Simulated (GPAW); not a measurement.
# KBr: ε₂ on two meshes of k-points

KBr in the cubic space group Fm3̄m; a = 6.600 Å. Two runs with PBE in GPAW differ in the mesh of k-points. The plot shows ε₂, with Lorentzian lines of 0.30 eV full width. The finer run also keeps more bands (64 against 43), which lie too high to show in the plot.

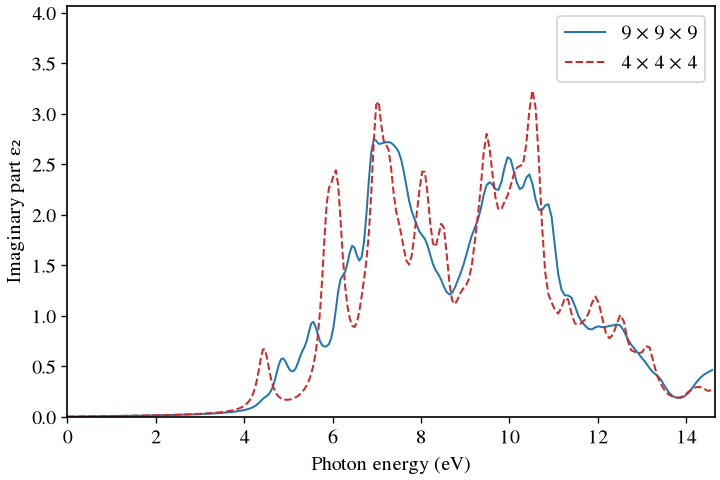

The two curves differ by up to 48 % of the tallest peak. The coarse mesh has peaks at 4.4 and 6.1 eV where the fine one gives less than two thirds of the height. With few points each transition shows as a line of its own, so such peaks belong largely to the sampling, not to the crystal. The finer curve still shows ripples too, so it isn't settled either.

Values given without a source come from calculations.

Wall times in the study that this comes from, which may hold more runs than are used here (GPAW, PBE, KBr, 2 atoms, cutoff 500 eV), all on 1 thread of Arm Neoverse V2, shared host:

| run | k-mesh | local-field cutoff | wall time |
| --- | --- | --- | --- |
| SCF | 6×6×6 | – | 4.7 s |
| states at fixed density | 9×9×9 | – | 1.8 min |
| dielectric function | 9×9×9 | 60 eV | 10 s |
| states at fixed density | 4×4×4 | – | 19 s |
| dielectric function | 4×4×4 | 60 eV | 3.4 s |

Each time is that of one step. Some steps read the files of earlier runs, which need not all be listed here.
